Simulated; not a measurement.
# Phonon branches of W

Tungsten (W, space group Im3̄m, No. 229), a = 3.154 Å. The plot shows phonons computed with PBEsol by density-functional perturbation theory on 4 × 4 × 4 wavevectors (a plane-wave cutoff of 420 eV and 20 × 20 × 20 k-points), at the computed lattice constants.

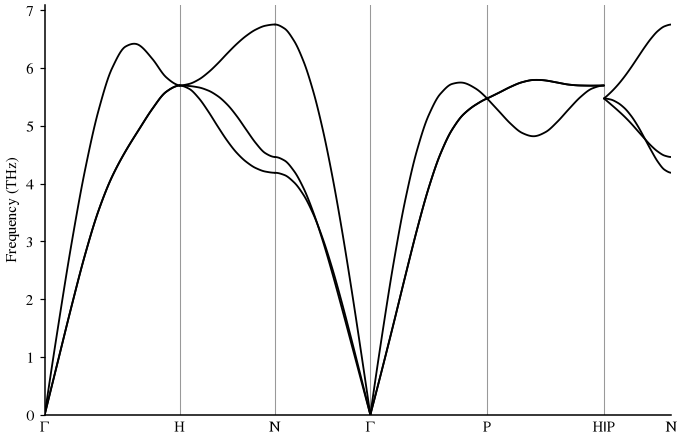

**What is the highest frequency on the path, in THz and in meV?** 6.75 THz, which is 27.9 meV.

**What do the slopes of the acoustic branches at Γ tell?** The slopes of the acoustic branches next to Γ give speeds of sound towards H of 3.0 km/s for the two transverse waves and 4.8 km/s for the longitudinal one.

**How many atoms does the primitive cell hold, judging by the number of branches?** One: there are 3 branches, three for each atom.

**Which of the acoustic branches coincide along a line from Γ?** Along Γ–H, for example, the two lowest branches coincide: they are the transverse acoustic pair, which reaches 5.70 THz at H.

Measured cost: 72 s on 8 threads of Arm Neoverse V1, shared host (DFPT phonons, PBEsol, W, 1 atom, k-mesh 20×20×20, cutoff 420 eV, q-mesh 4×4×4).
